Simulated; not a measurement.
Run report: CH₄SiTe, molecular dynamics

System: CH₄SiTe, SMILES C1[SiH2][Te]1.
Method: RKS revPBE-d4/def2-SVP.

The geometry comes from this level: PBE0-D4/def2-TZVP. Figures and captions count atoms from 1; the log counts them from 0 in places.

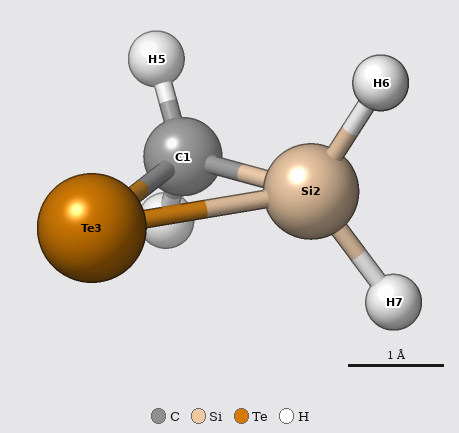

*The input geometry (ball-and-stick view, seen at a tilt; atoms are numbered from 1 in the order of the input).*

Bond lengths as drawn: C–H 1.08 Å, C–Si 1.84 Å, C–Te 2.23 Å, H–Si 1.48 Å and Si–Te 2.43 Å.

Input file
```yaml
crystal:
  periodic: [false, false, false]
  atoms:
    - {symbol: C, position_ang: [-0.682775, -0.316539, -0.552539]}
    - {symbol: Si, position_ang: [0.658318, 0.480179, 0.423702]}
    - {symbol: Te, position_ang: [0.113195, -1.851947, 0.849246]}
    - {symbol: H, position_ang: [-0.504449, -0.596925, -1.584974]}
    - {symbol: H, position_ang: [-1.719506, -0.084733, -0.333895]}
    - {symbol: H, position_ang: [0.273378, 1.498731, 1.425456]}
    - {symbol: H, position_ang: [1.923138, 0.803135, -0.272795]}
basis:
  gaussian: {orbitals: def2-SVP}
hamiltonian: {xc: {name: revPBE}, dispersion: d4}
md: {timestep: 1 fs, n_steps: 20, ensemble: nvt_nose_hoover, temperature: 500, initial_velocities: maxwell_boltzmann, seed: 456}
```

Run as:
```bash
dft run in.yaml --threads 2 --pin off --events-out ev --progress --plain --max-ram 4352MiB
```

Output
```
Functional definition: revPBE
  name "revPBE"
  cite "Zhang & Yang, Phys. Rev. Lett. 80, 890 (1998) doi:10.1103/PhysRevLett.80.890"
  cite "Perdew, Burke & Ernzerhof, Phys. Rev. Lett. 77, 3865 (1996) doi:10.1103/PhysRevLett.77.3865"
  parameter kappa = 1.245
  parameter beta = 0.06672455060314922
  exchange = pbe_x(kappa = kappa, mu = beta*pi^2/3)
  correlation = pbe_c(beta = beta)
906 factors; their error is unknown
mean field evaluation 1: about -16260.4177 eV, gradient 5.5e1 eV
mean field evaluation 2: about -16234.7099 eV, gradient 9.5e1 eV
mean field evaluation 4: about -16268.4511 eV, gradient 7.2e0 eV
mean field evaluation 8: about -16268.6109 eV, gradient 1.6e-1 eV
mean field evaluation 16: about -16268.6110 eV, gradient 5.6e-5 eV
mean field -16268.61098981 eV, -597.8604266148 hartree, gradient 5.6e-5 eV, S^2 0.000000; 0 other end points of the search recorded, 0 dependent functions left out
the calculation of the forces begins
reference -16268.61102876 eV, -597.8604280461 hartree; 24, 24 occupied and 54, 54 virtual orbitals, 906 factors
md step     0: t =     0.00 fs  T =   500.0 K  F+E_penalty+E_count = -16269.07364381 eV  E_kin = 0.323150 eV  conserved = -16268.75049381 eV  (25 SCF iters)
these checks for a lower state are left out or cut short: starts, cluster_reference, orbital_swaps, neighbouring_geometries, increment
906 factors; their error is unknown
mean field -16268.58223503 eV, -597.8593698962 hartree, gradient 7.1e-6 eV, S^2 0.000000; 0 other end points of the search recorded, 0 dependent functions left out
[... from here on the field's lines of each further geometry are left out, up to the last ...]
md step     1: t =     1.00 fs  T =   457.7 K  F+E_penalty+E_count = -16269.04524222 eV  E_kin = 0.295795 eV  conserved = -16268.74944775 eV  (30 SCF iters, 3 dispersion substeps)
md step     2: t =     2.00 fs  T =   397.7 K  F+E_penalty+E_count = -16269.00551456 eV  E_kin = 0.257029 eV  conserved = -16268.74849181 eV  (30 SCF iters, 3 dispersion substeps)
md step     3: t =     3.00 fs  T =   341.6 K  F+E_penalty+E_count = -16268.96898003 eV  E_kin = 0.220806 eV  conserved = -16268.74819416 eV  (29 SCF iters, 3 dispersion substeps)
md step     4: t =     4.00 fs  T =   297.9 K  F+E_penalty+E_count = -16268.94076996 eV  E_kin = 0.192511 eV  conserved = -16268.74830427 eV  (30 SCF iters, 3 dispersion substeps)
md step     5: t =     5.00 fs  T =   265.2 K  F+E_penalty+E_count = -16268.91973911 eV  E_kin = 0.171404 eV  conserved = -16268.74841729 eV  (29 SCF iters, 3 dispersion substeps)
md step     6: t =     6.00 fs  T =   241.0 K  F+E_penalty+E_count = -16268.90409812 eV  E_kin = 0.155770 eV  conserved = -16268.74845843 eV  (30 SCF iters, 3 dispersion substeps)
md step     7: t =     7.00 fs  T =   222.9 K  F+E_penalty+E_count = -16268.89251087 eV  E_kin = 0.144081 eV  conserved = -16268.74862044 eV  (31 SCF iters, 3 dispersion substeps)
md step     8: t =     8.00 fs  T =   206.0 K  F+E_penalty+E_count = -16268.88177559 eV  E_kin = 0.133122 eV  conserved = -16268.74891543 eV  (30 SCF iters, 3 dispersion substeps)
md step     9: t =     9.00 fs  T =   183.8 K  F+E_penalty+E_count = -16268.86735942 eV  E_kin = 0.118775 eV  conserved = -16268.74892540 eV  (30 SCF iters, 3 dispersion substeps)
md step    10: t =    10.00 fs  T =   158.0 K  F+E_penalty+E_count = -16268.84989456 eV  E_kin = 0.102129 eV  conserved = -16268.74818946 eV  (29 SCF iters, 3 dispersion substeps)
md step    11: t =    11.00 fs  T =   146.5 K  F+E_penalty+E_count = -16268.84127127 eV  E_kin = 0.094689 eV  conserved = -16268.74709420 eV  (28 SCF iters, 3 dispersion substeps)
md step    12: t =    12.00 fs  T =   172.2 K  F+E_penalty+E_count = -16268.85768450 eV  E_kin = 0.111290 eV  conserved = -16268.74701331 eV  (30 SCF iters, 3 dispersion substeps)
md step    13: t =    13.00 fs  T =   235.3 K  F+E_penalty+E_count = -16268.89978033 eV  E_kin = 0.152058 eV  conserved = -16268.74849531 eV  (30 SCF iters, 3 dispersion substeps)
md step    14: t =    14.00 fs  T =   303.8 K  F+E_penalty+E_count = -16268.94553095 eV  E_kin = 0.196330 eV  conserved = -16268.75019589 eV  (30 SCF iters, 3 dispersion substeps)
md step    15: t =    15.00 fs  T =   340.8 K  F+E_penalty+E_count = -16268.96961208 eV  E_kin = 0.220243 eV  conserved = -16268.75064653 eV  (30 SCF iters, 3 dispersion substeps)
md step    16: t =    16.00 fs  T =   336.2 K  F+E_penalty+E_count = -16268.96536790 eV  E_kin = 0.217304 eV  conserved = -16268.74965268 eV  (26 SCF iters, 3 dispersion substeps)
md step    17: t =    17.00 fs  T =   312.3 K  F+E_penalty+E_count = -16268.94808701 eV  E_kin = 0.201871 eV  conserved = -16268.74811691 eV  (31 SCF iters, 3 dispersion substeps)
md step    18: t =    18.00 fs  T =   302.7 K  F+E_penalty+E_count = -16268.94085752 eV  E_kin = 0.195666 eV  conserved = -16268.74740466 eV  (30 SCF iters, 3 dispersion substeps)
md step    19: t =    19.00 fs  T =   322.5 K  F+E_penalty+E_count = -16268.95407664 eV  E_kin = 0.208462 eV  conserved = -16268.74816074 eV  (30 SCF iters, 3 dispersion substeps)
the calculation of the forces begins
reference -16268.52280781 eV, -597.8571859861 hartree; 24, 24 occupied and 54, 54 virtual orbitals, 906 factors
906 factors; their error is unknown
mean field -16268.52276889 eV, -597.8571845559 hartree, gradient 9.3e-6 eV, S^2 0.000000; 1 other end points of the search recorded, 0 dependent functions left out
the calculation of the forces begins
reference -16268.52280781 eV, -597.8571859861 hartree; 24, 24 occupied and 54, 54 virtual orbitals, 906 factors
md step    20: t =    20.00 fs  T =   355.9 K  F+E_penalty+E_count = -16268.97656354 eV  E_kin = 0.230047 eV  conserved = -16268.74944015 eV  (26 SCF iters, 3 dispersion substeps)
```

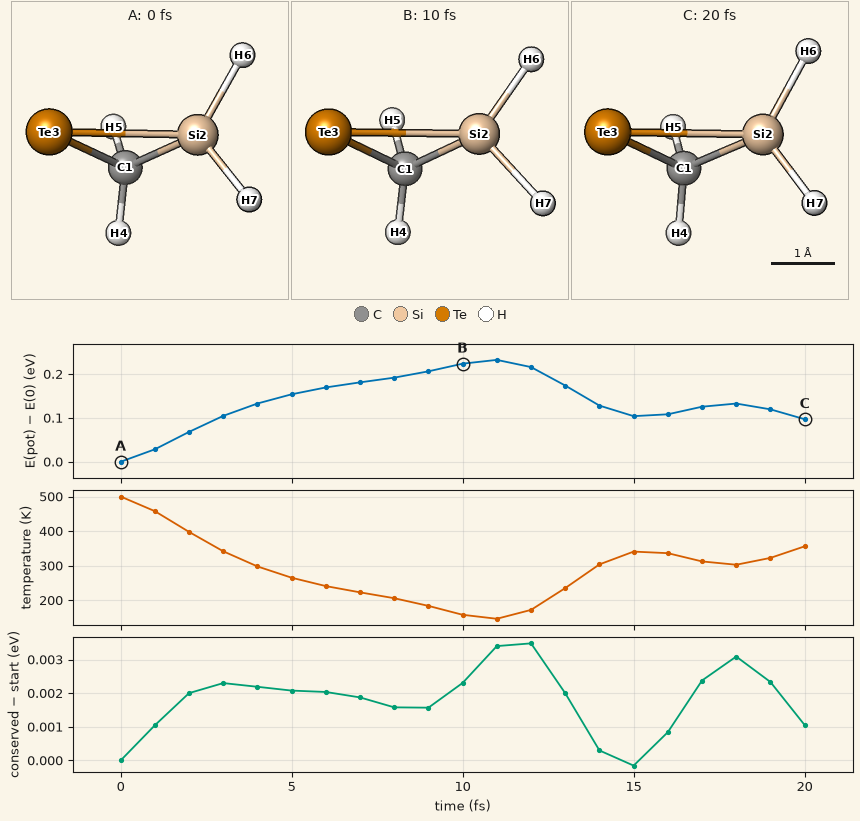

*Frames of the molecular dynamics (ball-and-stick, seen at a tilt) above the curves, on which the letters mark them.*

The trajectory kept here has 21 frames over 20 fs. The temperature starts at 500 K, ranges from 147 to 500 K and averages 271 K over the second half. The potential energy ends 0.097 eV above its first value. The conserved quantity stays within 0.0036 eV. After an unweighted best fit of the last frame on the first, the root-mean-square displacement is 0.07 Å.

```
Total energy: -16268.97660245 eV, -597.8738626317 hartree
Atom 0 at    -0.680446    -0.342463    -0.558531 Å, force    -0.258782     0.741793     0.246713 eV/Å
Atom 1 at     0.693893     0.558750     0.423212 Å, force    -1.807014    -0.439956     0.491841 eV/Å
Atom 2 at     0.107422    -1.869148     0.851499 Å, force     0.383508     0.287910     0.085348 eV/Å
Atom 3 at    -0.584440    -0.565954    -1.628508 Å, force     0.373398    -0.192770    -0.212057 eV/Å
Atom 4 at    -1.735641    -0.086311    -0.345787 Å, force     0.051381     0.001340     0.206052 eV/Å
Atom 5 at     0.182615     1.640440     1.421394 Å, force     0.428344    -0.618545    -0.541554 eV/Å
Atom 6 at     1.821900     0.929220    -0.413456 Å, force     0.829165     0.220228    -0.276341 eV/Å
Dipole moment:    -0.007945     0.229922    -0.112464 e Å
```

Trajectory as extended XYZ (Å, eV, eV/Å), 14 of the 21 frames kept, from step=0 to step=20
```
7
Properties=species:S:1:pos:R:3:forces:R:3 step=0 time_fs=0.0 energy=-16269.07364 temperature=500.0
C    -0.6828   -0.3165   -0.5525   -0.0582   0.0719  -0.0861
Si    0.6583    0.4802    0.4237    0.3253   0.3702   0.1646
Te    0.1132   -1.8519    0.8492    0.0843  -0.8012   0.4100
H    -0.5044   -0.5969   -1.5850    0.0826  -0.1365  -0.6413
H    -1.7195   -0.0847   -0.3339   -0.6324   0.1653   0.0952
H     0.2734    1.4987    1.4255   -0.0910   0.2454   0.2249
H     1.9231    0.8031   -0.2728    0.2893   0.0849  -0.1672
7
Properties=species:S:1:pos:R:3:forces:R:3 step=2 time_fs=2.0 energy=-16269.00552 temperature=397.7
C    -0.6664   -0.3215   -0.5468   -0.1294  -0.0986  -0.5998
Si    0.6581    0.4822    0.4217   -0.3066   0.8433   1.1445
Te    0.1119   -1.8527    0.8487    0.2747  -0.8386   0.5024
H    -0.5092   -0.6019   -1.5973   -0.0738   0.0282  -0.1619
H    -1.6843   -0.0980   -0.2655   -0.8621   0.2033  -0.0600
H     0.2876    1.5646    1.4283   -0.0098  -0.3372  -0.2134
H     1.8539    0.8534   -0.2803    1.1070   0.1996  -0.6118
7
Properties=species:S:1:pos:R:3:forces:R:3 step=3 time_fs=3.0 energy=-16268.96898 temperature=341.6
C    -0.6583   -0.3241   -0.5445   -0.6205  -0.1003  -0.7994
Si    0.6579    0.4836    0.4212   -0.3047   1.0704   1.3834
Te    0.1113   -1.8532    0.8486    0.3677  -0.8552   0.5436
H    -0.5122   -0.6044   -1.6072   -0.1523   0.1269   0.1626
H    -1.6794   -0.1016   -0.2316   -0.5041   0.1232  -0.2695
H     0.2943    1.5940    1.4276    0.0063  -0.5560  -0.3542
H     1.8335    0.8812   -0.2919    1.2075   0.1909  -0.6666
7
Properties=species:S:1:pos:R:3:forces:R:3 step=5 time_fs=5.0 energy=-16268.91974 temperature=265.2
C    -0.6440   -0.3295   -0.5420   -1.7203   0.0272  -0.7829
Si    0.6572    0.4876    0.4216    0.3892   1.5014   1.1737
Te    0.1101   -1.8543    0.8483    0.5301  -0.8709   0.6047
H    -0.5231   -0.6052   -1.6201   -0.2146   0.2183   0.4954
H    -1.6796   -0.1063   -0.1738    0.3366  -0.0501  -0.7316
H     0.3080    1.6355    1.4153   -0.0190  -0.7632  -0.4282
H     1.8259    0.9414   -0.3333    0.6981  -0.0627  -0.3309
7
Properties=species:S:1:pos:R:3:forces:R:3 step=6 time_fs=6.0 energy=-16268.90410 temperature=241.0
C    -0.6387   -0.3321   -0.5417   -2.0253   0.1197  -0.5989
Si    0.6570    0.4904    0.4225    0.8652   1.6342   0.8259
Te    0.1096   -1.8550    0.8482    0.5933  -0.8628   0.6208
H    -0.5315   -0.6025   -1.6199   -0.1926   0.1935   0.4293
H    -1.6766   -0.1090   -0.1545    0.5294  -0.0850  -0.8646
H     0.3147    1.6456    1.4031   -0.0577  -0.7440  -0.3644
H     1.8338    0.9713   -0.3599    0.2877  -0.2556  -0.0481
7
Properties=species:S:1:pos:R:3:forces:R:3 step=8 time_fs=8.0 energy=-16268.88178 temperature=206.0
C    -0.6331   -0.3371   -0.5424   -1.8916   0.2890  -0.0972
Si    0.6577    0.4975    0.4249    1.5902   1.5291  -0.0387
Te    0.1087   -1.8565    0.8482    0.6769  -0.8012   0.6197
H    -0.5535   -0.5923   -1.6092   -0.0732   0.0388  -0.0764
H    -1.6559   -0.1167   -0.1407    0.2475  -0.0157  -0.7956
H     0.3259    1.6454    1.3693   -0.1813  -0.4581  -0.0518
H     1.8543    1.0222   -0.4118   -0.3685  -0.5819   0.4400
7
Properties=species:S:1:pos:R:3:forces:R:3 step=9 time_fs=9.0 energy=-16268.86736 temperature=183.8
C    -0.6327   -0.3393   -0.5429   -1.4796   0.3260   0.0689
Si    0.6588    0.5019    0.4262    1.7755   1.2757  -0.4770
Te    0.1083   -1.8574    0.8483    0.6971  -0.7464   0.6024
H    -0.5659   -0.5862   -1.6036    0.0039  -0.0492  -0.3650
H    -1.6407   -0.1210   -0.1457   -0.1880   0.0799  -0.5988
H     0.3293    1.6378    1.3508   -0.2614  -0.2089   0.1778
H     1.8606    1.0399   -0.4325   -0.5475  -0.6770   0.5918
7
Properties=species:S:1:pos:R:3:forces:R:3 step=11 time_fs=11.0 energy=-16268.84127 temperature=146.5
C    -0.6349   -0.3429   -0.5438   -0.5030   0.2784  -0.0583
Si    0.6628    0.5119    0.4281    1.7783   0.5521  -1.1715
Te    0.1077   -1.8592    0.8486    0.7004  -0.5980   0.5396
H    -0.5898   -0.5760   -1.6043    0.1461  -0.1271  -0.5168
H    -1.6207   -0.1264   -0.1705   -1.0998   0.2812  -0.1225
H     0.3276    1.6194    1.3211   -0.4128   0.3284   0.6382
H     1.8567    1.0556   -0.4562   -0.6092  -0.7151   0.6913
7
Properties=species:S:1:pos:R:3:forces:R:3 step=12 time_fs=12.0 energy=-16268.85769 temperature=172.2
C    -0.6369   -0.3444   -0.5443   -0.3443   0.2654  -0.2566
Si    0.6657    0.5173    0.4285    1.5776   0.2173  -1.3149
Te    0.1075   -1.8603    0.8488    0.6883  -0.5116   0.4979
H    -0.6000   -0.5727   -1.6122    0.2030  -0.1065  -0.3194
H    -1.6246   -0.1254   -0.1857   -1.1778   0.3017  -0.0131
H     0.3212    1.6136    1.3145   -0.4483   0.4919   0.7686
H     1.8460    1.0532   -0.4581   -0.4984  -0.6582   0.6375
7
Properties=species:S:1:pos:R:3:forces:R:3 step=14 time_fs=14.0 energy=-16268.94553 temperature=303.8
C    -0.6417   -0.3466   -0.5460   -0.9759   0.4139  -0.4968
Si    0.6731    0.5281    0.4279    0.6948  -0.1702  -0.9778
Te    0.1072   -1.8624    0.8493    0.6452  -0.3263   0.4010
H    -0.6141   -0.5686   -1.6344    0.2867  -0.0305   0.2566
H    -1.6633   -0.1155   -0.2168   -0.3128   0.1158  -0.1306
H     0.2956    1.6165    1.3232   -0.3547   0.3864   0.6461
H     1.8121    1.0304   -0.4450    0.0167  -0.3890   0.3015
7
Properties=species:S:1:pos:R:3:forces:R:3 step=15 time_fs=15.0 energy=-16268.96961 temperature=340.8
C    -0.6451   -0.3472   -0.5474   -1.4060   0.5385  -0.4963
Si    0.6773    0.5335    0.4271    0.0353  -0.2531  -0.5364
Te    0.1071   -1.8635    0.8496    0.6148  -0.2280   0.3472
H    -0.6173   -0.5672   -1.6432    0.3146  -0.0115   0.4510
H    -1.6898   -0.1083   -0.2338    0.2664  -0.0146  -0.2156
H     0.2774    1.6241    1.3375   -0.2277   0.1586   0.4211
H     1.7939    1.0126   -0.4331    0.4027  -0.1898   0.0291
7
Properties=species:S:1:pos:R:3:forces:R:3 step=17 time_fs=17.0 energy=-16268.94809 temperature=312.3
C    -0.6556   -0.3471   -0.5514   -1.6896   0.7496  -0.2764
Si    0.6853    0.5440    0.4251   -1.3291  -0.3681   0.4201
Te    0.1071   -1.8658    0.8503    0.5359  -0.0213   0.2353
H    -0.6143   -0.5648   -1.6472    0.3500  -0.0466   0.4366
H    -1.7311   -0.0952   -0.2742    0.9005  -0.1690  -0.2019
H     0.2358    1.6413    1.3756    0.0886  -0.3384  -0.1060
H     1.7730    0.9736   -0.4112    1.1437   0.1939  -0.5077
7
Properties=species:S:1:pos:R:3:forces:R:3 step=18 time_fs=18.0 energy=-16268.94086 temperature=302.7
C    -0.6628   -0.3462   -0.5537   -1.4489   0.8042  -0.0830
Si    0.6888    0.5490    0.4242   -1.7702  -0.4055   0.6833
Te    0.1072   -1.8669    0.8507    0.4885   0.0839   0.1811
H    -0.6079   -0.5641   -1.6425    0.3628  -0.0949   0.2460
H    -1.7398   -0.0908   -0.2975    0.8500  -0.1664  -0.1004
H     0.2155    1.6462    1.3944    0.2334  -0.5108  -0.3193
H     1.7773    0.9561   -0.4064    1.2845   0.2895  -0.6076
7
Properties=species:S:1:pos:R:3:forces:R:3 step=20 time_fs=20.0 energy=-16268.97656 temperature=355.9
C    -0.6804   -0.3425   -0.5585   -0.2588   0.7418   0.2467
Si    0.6939    0.5587    0.4232   -1.8070  -0.4400   0.4918
Te    0.1074   -1.8691    0.8515    0.3835   0.2879   0.0853
H    -0.5844   -0.5660   -1.6285    0.3734  -0.1928  -0.2121
H    -1.7356   -0.0863   -0.3458    0.0514   0.0013   0.2061
H     0.1826    1.6404    1.4214    0.4283  -0.6185  -0.5416
H     1.8219    0.9292   -0.4135    0.8292   0.2202  -0.2763
```

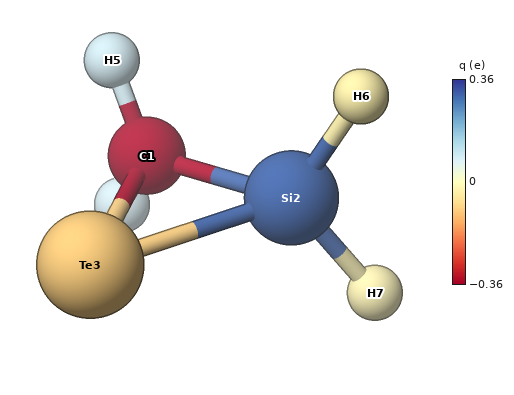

*Mulliken charges, as the colour of each atom (ball-and-stick view, seen at a tilt; atoms are numbered from 1 in the order of the input).*

By element: C −0.35, Si +0.30, Te −0.09 and H −0.03 to +0.10 e.

Summary

```json
{"quantity": "outcome", "value": "finished"}
{"quantity": "mean temperature over the second half", "value": "271 K"}
{"quantity": "trajectory", "value": "20 steps, 20 fs"}
{"quantity": "ensemble", "value": "nvt_nose_hoover"}
{"quantity": "temperature in the input", "value": "500 K"}
{"quantity": "time step", "value": "1 fs"}
{"quantity": "potential energy (last step)", "value": "−16268.9766 eV"}
{"quantity": "mean-field energy (last step)", "value": "−16268.5228 eV"}
{"quantity": "dispersion energy (last step)", "value": "−0.4538 eV"}
{"quantity": "SCF solution under orbital rotations (last step)", "value": "stable"}
{"quantity": "largest force (length of the vector) (last step)", "value": "1.924 eV/Å"}
{"quantity": "dipole moment (last step)", "value": "1.23 D"}
{"quantity": "hardware", "value": "2 threads of Arm Neoverse V2, 23 GiB of memory available, shared host"}
{"quantity": "wall time", "value": "21 s (CPU time 39 s)"}
{"quantity": "peak memory", "value": "0.12 GiB"}
```

So short a trajectory is not equilibrated. The temperature stays far from the 500 K of the thermostat over the second half: the run isn't equilibrated.
